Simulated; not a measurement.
# Electron bands of CdSe

Cadmoselite (CdSe) in the hexagonal space group P6₃mc, with a = 4.300 Å and c = 7.020 Å. The plot shows bands calculated with the PBEsol functional and spin–orbit coupling (a plane-wave cutoff of 420 eV and 6 × 6 × 4 k-points). Dots are the computed points. Zero is the top of the valence band.

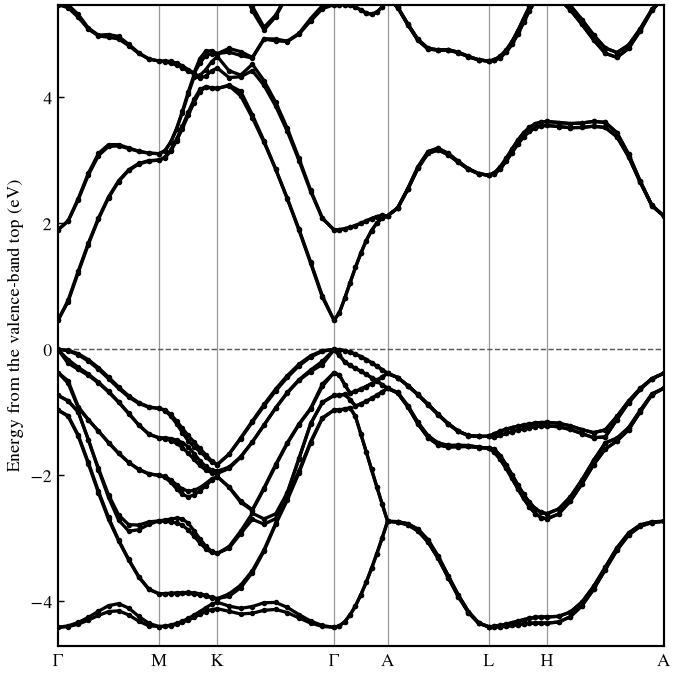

**Where on the path does the valence band peak?** At Γ.

**Where is the bottom of the conduction band?** At Γ.

**Is the gap on this path direct, and how large is it?** Direct, 0.46 eV.

PBEsol as a rule gives too small a gap, so the measured one is probably larger.

Cost of the run (SCF, bands and DOS, PBEsol, spin-orbit, CdSe, 4 atoms, k-mesh 6×6×4, cutoff 420 eV, dense mesh 12×12×6): 3.9 min of wall time on 2 threads of Arm Neoverse V2, shared host.
